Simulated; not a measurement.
**Geometry relaxation of W8Si9 (part 1 of 5)**

- system: W8Si9 (interface cell, 34 atoms in the cell)
- method: DFT PBE, scalar-relativistic, plane waves, PAW, no spin polarisation

The structure derives from a Materials Project entry. It belongs to a series of runs on one base structure; here: film shifted by (0, 0) in the plane.

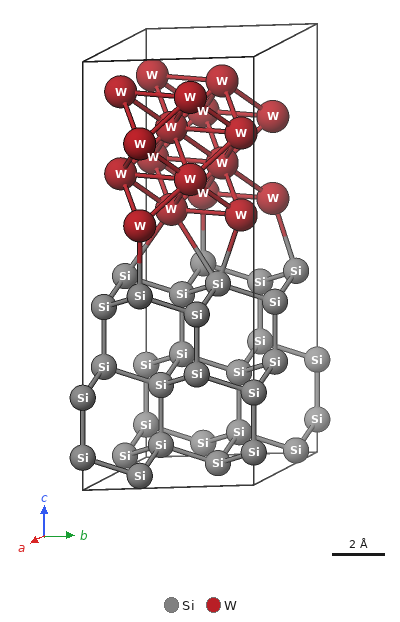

Figure 1. The starting structure (ball-and-stick view of the cell of the calculation, seen slightly off an axis).

## The input
```yaml
crystal:
  lattice:
    - [6.6994692726, 0.0, 0.0]
    - [-3.3497346363, 5.801910582, 0.0]
    - [0.0, 0.0, 16.953800275]
  atoms:
    - { symbol: Si, position: [-0.3333333333, 0.6666666667, 0.0294919128] }
    - { symbol: Si, position: [0.3333333333, 0.0, 0.0294919128] }
    - { symbol: Si, position: [0.0, 0.3333333333, 0.0294919128] }
    - { symbol: Si, position: [0.3333333333, 0.6666666667, 0.0760620041] }
    - { symbol: Si, position: [0.0, 0.0, 0.0760620041] }
    - { symbol: Si, position: [-0.3333333333, 0.3333333333, 0.0760620041] }
    - { symbol: Si, position: [-0.6666666667, 0.6666666667, 0.2157722778] }
    - { symbol: Si, position: [0.0, 0.0, 0.2157722778] }
    - { symbol: Si, position: [-0.3333333333, 0.3333333333, 0.2157722778] }
    - { symbol: Si, position: [0.0, 0.6666666667, 0.262342369] }
    - { symbol: Si, position: [-0.3333333333, 0.0, 0.262342369] }
    - { symbol: Si, position: [-0.6666666667, 0.3333333333, 0.262342369] }
    - { symbol: Si, position: [-1.0, 0.6666666667, 0.4020526427] }
    - { symbol: Si, position: [-0.3333333333, 0.0, 0.4020526427] }
    - { symbol: Si, position: [-0.6666666667, 0.3333333333, 0.4020526427] }
    - { symbol: Si, position: [-0.3333333333, 0.6666666667, 0.4486227339] }
    - { symbol: Si, position: [-0.6666666667, 0.0, 0.4486227339] }
    - { symbol: Si, position: [-1.0, 0.3333333333, 0.4486227339] }
    - { symbol: W, position: [-1.0, 0.3333333333, 0.6131876076] }
    - { symbol: W, position: [-1.25, -0.1666666667, 0.6131876076] }
    - { symbol: W, position: [-0.5, 0.3333333333, 0.6131876076] }
    - { symbol: W, position: [-0.75, -0.1666666667, 0.6131876076] }
    - { symbol: W, position: [-1.1252223861, 0.5830767287, 0.7088975166] }
    - { symbol: W, position: [-1.3752223861, 0.0830767287, 0.7088975166] }
    - { symbol: W, position: [-0.6252223861, 0.5830767287, 0.7088975166] }
    - { symbol: W, position: [-0.8752223861, 0.0830767287, 0.7088975166] }
    - { symbol: W, position: [-1.2504447721, 0.8328201241, 0.8046074256] }
    - { symbol: W, position: [-1.5004447722, 0.3328201241, 0.8046074256] }
    - { symbol: W, position: [-0.7504447722, 0.8328201241, 0.8046074256] }
    - { symbol: W, position: [-1.0004447722, 0.3328201241, 0.8046074256] }
    - { symbol: W, position: [-1.3756671582, 1.0825635194, 0.9003173346] }
    - { symbol: W, position: [-1.6256671582, 0.5825635194, 0.9003173346] }
    - { symbol: W, position: [-0.8756671582, 1.0825635194, 0.9003173346] }
    - { symbol: W, position: [-1.1256671582, 0.5825635194, 0.9003173346] }
basis:
  ecutwfc: 420
kpoints:
  mp_grid: { grid: [6, 6, 2] }
hamiltonian:
  xc: pbe
scf:
  occupations: { method: gaussian, width: 0.1 }
output:
  forces: true
  stress: true
  eigenvalues: true
  populations: true
relax:
  adjacent_minimum: "off"
  f_tol: 0.02
  max_steps: 70
  cell: { fix: [a, b, gamma, alpha, beta], stress_tol: 0.15 }
```

Hardware: 8 threads of AMD EPYC (Zen 3), 32 GiB of memory available, shared host.

Command:
```bash
dft run input.yaml --threads 8 --pin off --max-ram 20480MiB --backend cpu --events-out ev --progress --plain --runs-dir out
```

## What the program printed
```
Engine: dft, x86_64-unknown-linux-gnu
Pseudopotentials: kind: paw
Pseudopotential: Si, paw, valence charge 4, recommended cutoff 420 eV (normal), Si.paw
Pseudopotential: W, paw, valence charge 14, recommended cutoff 420 eV (normal), W.paw
Functional definition: PBE
  parameter kappa = 0.804
  parameter beta = 0.06672455060314922
  exchange = pbe_x(kappa = kappa, mu = beta*pi^2/3)
  correlation = pbe_c(beta = beta)
Crystal: 34 atoms, lattice volume = 658.989 Å³
Basis set: ecut = 420 eV, 12909 PW (Γ), exchange–correlation on 90×90×240 points (8 copies of the dense FFT grid, shifted against one another)
Bands: 182, of which v1, the nominal top of the filled ones, is band 148 counted from 1 (147 counted from 0)
Symmetry: 1 space group operations
Space group: P1 (ITA 1), of the structure as read, at distance tolerance 8.7e-5 Å
k-points: 40 of 72 (time reversal used)
Non-local potential: Si, projectors of the file, l = 0: 2, l = 1: 2, l = 2: 2
Non-local potential: W, projectors of the file, l = 0: 3, l = 1: 2, l = 2: 2, l = 3: 1
PAW form: soft (Blöchl's): semilocal exchange-correlation on the pseudo side does not see the compensation charge
PAW one-centre angular grid: Si, 110 points (default); XC on 64 Gauss nodes
PAW one-centre angular grid: W, 590 points (default); XC on 64 Gauss nodes
Initial density: superposition of atomic densities (neutral atoms: chi_scale 0, normalization atom), corrected by the library's trained network
Initial wavefunctions: pseudopotential atomic-orbital guess
Functional: x = pbe(κ = 0.804, μ = 0.2195149727645171), c = pbe(β = 0.06672455060314922)
SCF iter   1: F=—  HF=-177585.905520 eV  |F-HF|=—  |Δ(HF+E_count)|=         —  Δρ=6.03e-3  dr2=1.22e0  ethr=1.77e-3  ⟨swp⟩=7.8  Hψ=32802  notcnv=0
preconditioner: auto → Kerker (q_TF=auto, 2.388 Å⁻¹)  [metal: Δε(μ)=0.014 eV  Ē_g=5.399 eV  σ=0.100 eV  W_gap=0.08  n_scr=150 (ndim 8)  ℏωp=18.7 eV  f_vac=0.000  D(μ)=23.76/eV (n_scr^D=186)]
SCF iter   2: F=—  HF=-177585.868531 eV  |F-HF|=—  |Δ(HF+E_count)|=   3.70e-2  Δρ=3.25e-3  dr2=4.96e-1  ethr=4.14e-4  ⟨swp⟩=1.0  Hψ=8400  notcnv=0
SCF iter   3: F=—  HF=-177585.845494 eV  |F-HF|=—  |Δ(HF+E_count)|=   2.30e-2  Δρ=6.75e-4  dr2=6.89e-2  ethr=1.68e-4  ⟨swp⟩=1.1  Hψ=6423  notcnv=0
SCF iter   4: F=—  HF=-177585.842873 eV  |F-HF|=—  |Δ(HF+E_count)|=   2.62e-3  Δρ=3.32e-4  dr2=2.57e-2  ethr=2.33e-5  ⟨swp⟩=1.1  Hψ=6426  notcnv=0
SCF iter   5: F=—  HF=-177585.841478 eV  |F-HF|=—  |Δ(HF+E_count)|=   1.40e-3  Δρ=1.81e-4  dr2=3.16e-3  ethr=8.69e-6  ⟨swp⟩=1.9  Hψ=6771  notcnv=0
SCF iter   6: F=—  HF=-177585.841286 eV  |F-HF|=—  |Δ(HF+E_count)|=   1.92e-4  Δρ=5.72e-5  dr2=8.32e-5  ethr=1.07e-6  ⟨swp⟩=2.0  Hψ=7437  notcnv=0
SCF iter   7: F=—  HF=-177585.840934 eV  |F-HF|=—  |Δ(HF+E_count)|=   3.52e-4  Δρ=1.94e-5  dr2=1.41e-5  ethr=2.81e-8  ⟨swp⟩=2.0  Hψ=10421  notcnv=0  defer=2
SCF iter   8: F=—  HF=-177585.840933 eV  |F-HF|=—  |Δ(HF+E_count)|=   6.97e-7  Δρ=7.05e-6  dr2=1.59e-6  ethr=4.76e-9  ⟨swp⟩=2.0  Hψ=9445  notcnv=0  defer=2
SCF iter   9: F=—  HF=-177585.840933 eV  |F-HF|=—  |Δ(HF+E_count)|=   9.95e-8  Δρ=2.34e-6  dr2=1.70e-7  ethr=5.36e-10  ⟨swp⟩=2.0  Hψ=9583  notcnv=0  defer=2
SCF iter  10: F=-177585.840933 eV  HF=-177585.840933 eV  |F-HF|=3.05e-8  |Δ(HF+E_count)|=   7.28e-9  Δρ=7.70e-7  dr2=3.84e-8  ethr=3.38e-11  ⟨swp⟩=12.1  Hψ=29639  notcnv=0
SCF 1 converged in 10 iterations: F = -177585.840933 eV  dr2 = 3.84e-8
  greatest PAW one-centre occupation: 1.000 electrons in one spin orbital (limit 2), on the W atom at site 18 (counted from 0), in its partial waves of l = 0
relax step   1: F+E_penalty+E_count = -177585.84093331 eV  Δ(F+E_penalty+E_count) = +0.000e0 eV  max|allowed force component| = 1.537e0 eV/Å  Δτ_max = 0.0000 Å  P = -4.543 GPa  Ω = 658.989 Å³  fix = [a, b, alpha, beta, gamma]  reactions: a -7.577, b +1.247 GPa; alpha -0.015, beta -0.493, gamma -0.719 GPa/rad  (10 SCF iters, dr2 threshold 1.00e-7 eV, accepted)
Crystal: 34 atoms, lattice volume = 629.802 Å³
Basis set: ecut = 420 eV, 12295 PW (Γ), exchange–correlation on 90×90×240 points (8 copies of the dense FFT grid, shifted against one another)
Initial density: handed on by an earlier stage of this run
Initial wavefunctions: those handed on with the density
iter 1 solved again at ethr=1.67e-3 eV; its pass at ethr=3.10e-3 eV (dr2=4.94e0 eV) is discarded
SCF iter   1: F=—  HF=-177588.711115 eV  |F-HF|=—  |Δ(HF+E_count)|=         —  Δρ=1.40e-2  dr2=4.99e0  ethr=1.67e-3  ⟨swp⟩=1.1  Hψ=42034  notcnv=0
preconditioner: auto → Kerker (q_TF=auto, 2.406 Å⁻¹)  [metal: Δε(μ)=0.010 eV  Ē_g=5.548 eV  σ=0.100 eV  W_gap=0.06  n_scr=150 (ndim 8)  ℏωp=19.2 eV  f_vac=0.000  D(μ)=23.71/eV (n_scr^D=186)]
SCF iter   2: F=—  HF=-177588.383807 eV  |F-HF|=—  |Δ(HF+E_count)|=   3.27e-1  Δρ=7.57e-3  dr2=1.89e0  ethr=1.67e-3  ⟨swp⟩=1.0  Hψ=7280  notcnv=0
SCF iter   3: F=—  HF=-177588.222435 eV  |F-HF|=—  |Δ(HF+E_count)|=   1.61e-1  Δρ=1.14e-3  dr2=2.76e-1  ethr=6.40e-4  ⟨swp⟩=2.4  Hψ=9260  notcnv=0  defer=5
SCF iter   4: F=—  HF=-177588.212248 eV  |F-HF|=—  |Δ(HF+E_count)|=   1.02e-2  Δρ=5.71e-4  dr2=3.59e-2  ethr=9.33e-5  ⟨swp⟩=1.1  Hψ=7281  notcnv=0  defer=6
SCF iter   5: F=—  HF=-177588.210135 eV  |F-HF|=—  |Δ(HF+E_count)|=   2.11e-3  Δρ=2.00e-4  dr2=2.41e-3  ethr=1.21e-5  ⟨swp⟩=1.8  Hψ=7584  notcnv=0  defer=7
SCF iter   6: F=—  HF=-177588.209668 eV  |F-HF|=—  |Δ(HF+E_count)|=   4.67e-4  Δρ=7.49e-5  dr2=1.11e-4  ethr=8.15e-7  ⟨swp⟩=2.0  Hψ=9449  notcnv=0  defer=23
SCF iter   7: F=—  HF=-177588.209674 eV  |F-HF|=—  |Δ(HF+E_count)|=   5.49e-6  Δρ=2.33e-5  dr2=1.49e-5  ethr=3.75e-8  ⟨swp⟩=2.0  Hψ=9912  notcnv=0  defer=23
SCF iter   8: F=-177588.209673 eV  HF=-177588.209674 eV  |F-HF|=7.14e-7  |Δ(HF+E_count)|=   3.82e-7  Δρ=8.97e-6  dr2=1.87e-6  ethr=1.15e-9  ⟨swp⟩=12.4  Hψ=31105  notcnv=0
SCF 2 converged in 8 iterations: F = -177588.209673 eV  dr2 = 1.87e-6
  greatest PAW one-centre occupation: 1.000 electrons in one spin orbital (limit 2), on the W atom at site 21 (counted from 0), in its partial waves of l = 0
relax step   2: F+E_penalty+E_count = -177588.20967336 eV  Δ(F+E_penalty+E_count) = -2.369e0 eV  max|allowed force component| = 1.420e0 eV/Å  Δτ_max = 0.1950 Å  P = +0.047 GPa  Ω = 629.802 Å³  energy of the carried Pulay correction = +6.873e-3 eV  fix = [a, b, alpha, beta, gamma]  reactions: a -4.310, b +6.025 GPa; alpha -0.018, beta -0.819, gamma -3.479 GPa/rad  (8 SCF iters, dr2 threshold 3.40e-6 eV, accepted)
[... from here on the SCF iterations and repeated set-up lines of each step are left out, up to the last step ...]
SCF 3 converged in 8 iterations: F = -177588.914808 eV  dr2 = 8.49e-7
relax step   3: F+E_penalty+E_count = -177588.91480807 eV  Δ(F+E_penalty+E_count) = -7.051e-1 eV  max|allowed force component| = 8.342e-1 eV/Å  Δτ_max = 0.1950 Å  P = +1.592 GPa  Ω = 619.625 Å³  energy of the carried Pulay correction = +9.343e-3 eV  fix = [a, b, alpha, beta, gamma]  reactions: a -3.219, b +7.687 GPa; alpha -0.016, beta -0.601, gamma -4.435 GPa/rad  (8 SCF iters, dr2 threshold 3.40e-6 eV, accepted)
SCF 4 converged in 8 iterations: F = -177589.304029 eV  dr2 = 3.69e-7
relax step   4: F+E_penalty+E_count = -177589.30402890 eV  Δ(F+E_penalty+E_count) = -3.892e-1 eV  max|allowed force component| = 4.105e-1 eV/Å  Δτ_max = 0.2000 Å  P = +1.874 GPa  Ω = 616.466 Å³  energy of the carried Pulay correction = +1.012e-2 eV  fix = [a, b, alpha, beta, gamma]  reactions: a -2.662, b +7.966 GPa; alpha -0.025, beta +0.138, gamma -4.591 GPa/rad  (8 SCF iters, dr2 threshold 3.40e-6 eV, accepted)
SCF 5 converged in 8 iterations: F = -177589.485513 eV  dr2 = 4.10e-7
relax step   5: F+E_penalty+E_count = -177589.48551285 eV  Δ(F+E_penalty+E_count) = -1.815e-1 eV  max|allowed force component| = 7.223e-1 eV/Å  Δτ_max = 0.1945 Å  P = +1.701 GPa  Ω = 613.997 Å³  energy of the carried Pulay correction = +1.073e-2 eV  fix = [a, b, alpha, beta, gamma]  reactions: a -2.562, b +8.055 GPa; alpha -0.048, beta +1.032, gamma -4.624 GPa/rad  (8 SCF iters, dr2 threshold 3.40e-6 eV, accepted)
SCF 6 converged in 7 iterations: F = -177589.669753 eV  dr2 = 2.58e-6
relax step   6: F+E_penalty+E_count = -177589.66975334 eV  Δ(F+E_penalty+E_count) = -1.842e-1 eV  max|allowed force component| = 7.435e-1 eV/Å  Δτ_max = 0.2000 Å  P = +1.670 GPa  Ω = 609.815 Å³  energy of the carried Pulay correction = +1.176e-2 eV  fix = [a, b, alpha, beta, gamma]  reactions: a -2.684, b +8.062 GPa; alpha -0.100, beta +1.725, gamma -4.611 GPa/rad  (7 SCF iters, dr2 threshold 3.40e-6 eV, accepted)
SCF 7 converged in 7 iterations: F = -177589.955985 eV  dr2 = 1.70e-6
relax step   7: F+E_penalty+E_count = -177589.95598532 eV  Δ(F+E_penalty+E_count) = -2.862e-1 eV  max|allowed force component| = 6.431e-1 eV/Å  Δτ_max = 0.1916 Å  P = +0.734 GPa  Ω = 608.345 Å³  energy of the carried Pulay correction = +1.213e-2 eV  fix = [a, b, alpha, beta, gamma]  reactions: a -3.675, b +7.408 GPa; alpha -0.187, beta +2.337, gamma -4.182 GPa/rad  (7 SCF iters, dr2 threshold 3.40e-6 eV, accepted)
SCF 8 converged in 7 iterations: F = -177590.423907 eV  dr2 = 2.10e-6
relax step   8: F+E_penalty+E_count = -177590.42390680 eV  Δ(F+E_penalty+E_count) = -4.679e-1 eV  max|allowed force component| = 6.901e-1 eV/Å  Δτ_max = 0.1946 Å  P = +0.814 GPa  Ω = 602.384 Å³  energy of the carried Pulay correction = +1.362e-2 eV  fix = [a, b, alpha, beta, gamma]  reactions: a -3.650, b +7.757 GPa; alpha -0.322, beta +2.978, gamma -4.314 GPa/rad  (7 SCF iters, dr2 threshold 3.40e-6 eV, accepted)
SCF 9 converged in 7 iterations: F = -177590.913706 eV  dr2 = 2.47e-6
relax step   9: F+E_penalty+E_count = -177590.91370584 eV  Δ(F+E_penalty+E_count) = -4.898e-1 eV  max|allowed force component| = 7.575e-1 eV/Å  Δτ_max = 0.1900 Å  P = +0.867 GPa  Ω = 597.238 Å³  energy of the carried Pulay correction = +1.492e-2 eV  fix = [a, b, alpha, beta, gamma]  reactions: a -3.396, b +7.965 GPa; alpha -0.486, beta +2.995, gamma -4.371 GPa/rad  (7 SCF iters, dr2 threshold 3.40e-6 eV, accepted)
SCF 10 converged in 7 iterations: F = -177591.300411 eV  dr2 = 7.84e-7
relax step  10: F+E_penalty+E_count = -177591.30041089 eV  Δ(F+E_penalty+E_count) = -3.867e-1 eV  max|allowed force component| = 4.777e-1 eV/Å  Δτ_max = 0.2000 Å  P = +1.727 GPa  Ω = 592.530 Å³  energy of the carried Pulay correction = +1.612e-2 eV  fix = [a, b, alpha, beta, gamma]  reactions: a -2.702, b +9.055 GPa; alpha -0.792, beta +2.888, gamma -4.938 GPa/rad  (7 SCF iters, dr2 threshold 3.40e-6 eV, accepted)
SCF 11 converged in 7 iterations: F = -177591.540321 eV  dr2 = 6.61e-7
relax step  11: F+E_penalty+E_count = -177591.54032103 eV  Δ(F+E_penalty+E_count) = -2.399e-1 eV  max|allowed force component| = 2.726e-1 eV/Å  Δτ_max = 0.1948 Å  P = +3.063 GPa  Ω = 587.768 Å³  energy of the carried Pulay correction = +1.734e-2 eV  fix = [a, b, alpha, beta, gamma]  reactions: a -1.688, b +10.853 GPa; alpha -1.010, beta +2.920, gamma -6.029 GPa/rad  (7 SCF iters, dr2 threshold 3.40e-6 eV, accepted)
SCF 12 converged in 6 iterations: F = -177591.659582 eV  dr2 = 2.97e-6
relax step  12: F+E_penalty+E_count = -177591.65958194 eV  Δ(F+E_penalty+E_count) = -1.193e-1 eV  max|allowed force component| = 2.260e-1 eV/Å  Δτ_max = 0.2000 Å  P = +3.374 GPa  Ω = 585.790 Å³  energy of the carried Pulay correction = +1.785e-2 eV  fix = [a, b, alpha, beta, gamma]  reactions: a -1.229, b +11.406 GPa; alpha -0.923, beta +2.410, gamma -6.634 GPa/rad  (6 SCF iters, dr2 threshold 3.40e-6 eV, accepted)
SCF 13 converged in 6 iterations: F = -177591.693981 eV  dr2 = 1.80e-6
relax step  13: F+E_penalty+E_count = -177591.69398137 eV  Δ(F+E_penalty+E_count) = -3.440e-2 eV  max|allowed force component| = 1.082e-1 eV/Å  Δτ_max = 0.0596 Å  P = +3.476 GPa  Ω = 585.891 Å³  energy of the carried Pulay correction = +1.782e-2 eV  fix = [a, b, alpha, beta, gamma]  reactions: a -1.158, b +11.775 GPa; alpha -0.862, beta +2.348, gamma -6.935 GPa/rad  (6 SCF iters, dr2 threshold 3.19e-6 eV, accepted)
SCF 14 converged in 6 iterations: F = -177591.698896 eV  dr2 = 2.43e-7
relax step  14: F+E_penalty+E_count = -177591.69889608 eV  Δ(F+E_penalty+E_count) = -4.915e-3 eV  max|allowed force component| = 5.140e-2 eV/Å  Δτ_max = 0.0233 Å  P = +3.683 GPa  Ω = 585.274 Å³  energy of the carried Pulay correction = +1.798e-2 eV  fix = [a, b, alpha, beta, gamma]  reactions: a -0.963, b +11.969 GPa; alpha -0.803, beta +2.403, gamma -7.087 GPa/rad  (6 SCF iters, dr2 threshold 7.31e-7 eV, accepted)
SCF 15 converged in 6 iterations: F = -177591.699747 eV  dr2 = 1.66e-8
relax step  15: F+E_penalty+E_count = -177591.69974730 eV  Δ(F+E_penalty+E_count) = -8.512e-4 eV  max|allowed force component| = 7.869e-3 eV/Å  Δτ_max = 0.0073 Å  P = +3.654 GPa  Ω = 585.297 Å³  energy of the carried Pulay correction = +1.798e-2 eV  fix = [a, b, alpha, beta, gamma]  reactions: a -1.014, b +11.960 GPa; alpha -0.827, beta +2.360, gamma -7.059 GPa/rad  (6 SCF iters, dr2 threshold 1.65e-7 eV, accepted)
Basis set: ecut = 420 eV, 11487 PW (Γ), exchange–correlation on 90×90×216 points (8 copies of the dense FFT grid, shifted against one another)
Initial wavefunctions: pseudopotential atomic-orbital guess (no wavefunctions were taken with the density)
iter 1 solved again at ethr=2.82e-6 eV; its pass at ethr=3.10e-3 eV (dr2=8.33e-3 eV) is discarded
SCF iter   1: F=—  HF=-177591.689356 eV  |F-HF|=—  |Δ(HF+E_count)|=         —  Δρ=1.90e-4  dr2=2.77e-5  ethr=2.82e-6  ⟨swp⟩=3.0  Hψ=47219  notcnv=0
eigensolver tolerance schedule: the retry pair's looser diagonalisation over-reported the residual by 300.04 of it (diagonalisation noise at 0.37 of the residual, at the tolerance the schedule requests for it); recorded, not acted on — ethr = c·dr2/N_el stays at c = 1.0e-1
SCF iter   2: F=—  HF=-177591.689341 eV  |F-HF|=—  |Δ(HF+E_count)|=   1.51e-5  Δρ=1.00e-4  dr2=7.44e-6  ethr=9.35e-9  ⟨swp⟩=3.1  Hψ=11748  notcnv=0
SCF iter   3: F=—  HF=-177591.689320 eV  |F-HF|=—  |Δ(HF+E_count)|=   2.07e-5  Δρ=4.88e-6  dr2=5.53e-8  ethr=2.51e-9  ⟨swp⟩=2.6  Hψ=13239  notcnv=0
SCF iter   4: F=—  HF=-177591.689320 eV  |F-HF|=—  |Δ(HF+E_count)|=   1.26e-8  Δρ=1.24e-6  dr2=7.53e-9  ethr=1.87e-11  ⟨swp⟩=2.1  Hψ=9998  notcnv=0
iter 5 did not close the SCF: its close was put off for the readings that it lacked (scf_convergence_deferred on its scf_iter line)
SCF iter   5: F=-177591.689320 eV  HF=-177591.689320 eV  |F-HF|=6.98e-10  |Δ(HF+E_count)|=  5.82e-10  Δρ=1.57e-7  dr2=8.48e-10  ethr=2.54e-12  ⟨swp⟩=2.1  Hψ=10214  notcnv=0
SCF iter   6: F=-177591.689320 eV  HF=-177591.689320 eV  |F-HF|=3.20e-10  |Δ(HF+E_count)|=  2.91e-11  Δρ=5.76e-8  dr2=3.66e-10  ethr=1.00e-12  ⟨swp⟩=4.4  Hψ=22850  notcnv=0
SCF 16 converged in 6 iterations: F = -177591.689320 eV  dr2 = 3.66e-10
relax step  16: F+E_penalty+E_count = -177591.68931991 eV  Δ(F+E_penalty+E_count) = +1.043e-2 eV  max|allowed force component| = 7.794e-3 eV/Å  Δτ_max = 0.0000 Å  P = +3.641 GPa  Ω = 585.297 Å³  fix = [a, b, alpha, beta, gamma]  reactions: a -1.020, b +11.954 GPa; alpha -0.827, beta +2.361, gamma -7.055 GPa/rad  stress off target by 9.88e-3 GPa on what of the cell is left free  SCF on the basis re-selected at this cell (its energy is not comparable with the rows above)  (6 SCF iters)
```

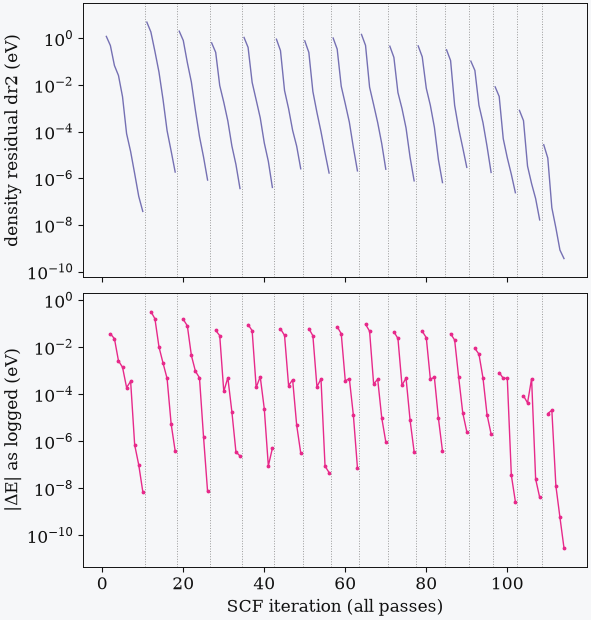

Figure 2. Convergence of the self-consistent field: density residual dr2 and size of the energy change against the SCF iteration. The dotted lines part the SCF passes of the relaxation: geometry steps, rejected trials and re-solves on a re-selected basis. The 16 passes take 6 to 10 iterations each, 114 in all.

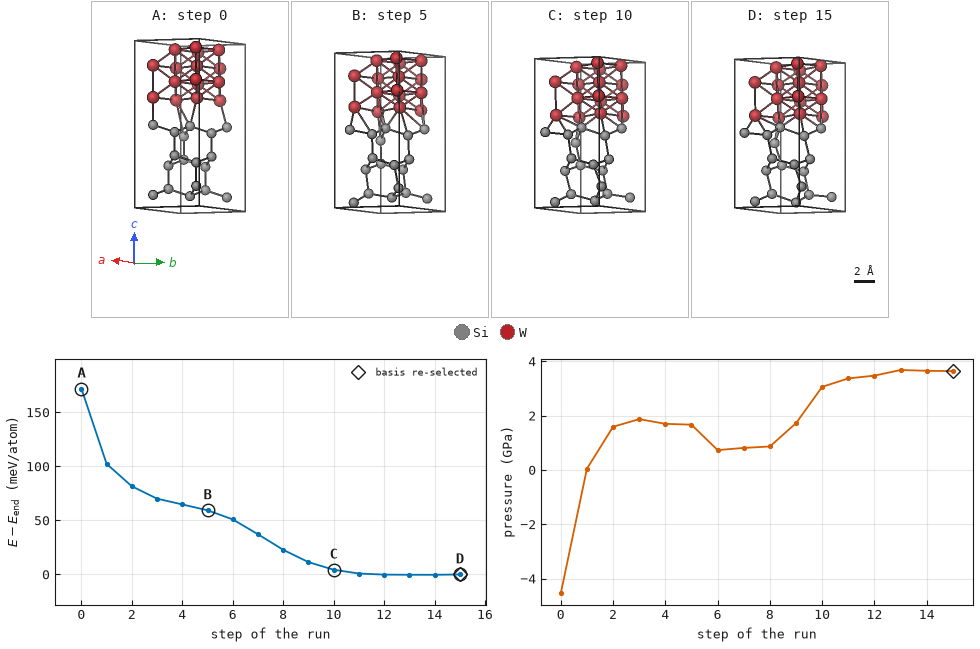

Figure 3. Frames of the relaxation (ball-and-stick view of the cell of the calculation (origin shifted), seen at an oblique angle) above the curves, on which the letters mark them (the first geometry is step 0 here and step 1 in the log).

The PBE cell relaxation behind this (34 atoms in its input) needed 19 min on 8 threads of AMD EPYC 7R43 (Zen 3). The machine was shared, so the time is rough. The program was a development build.
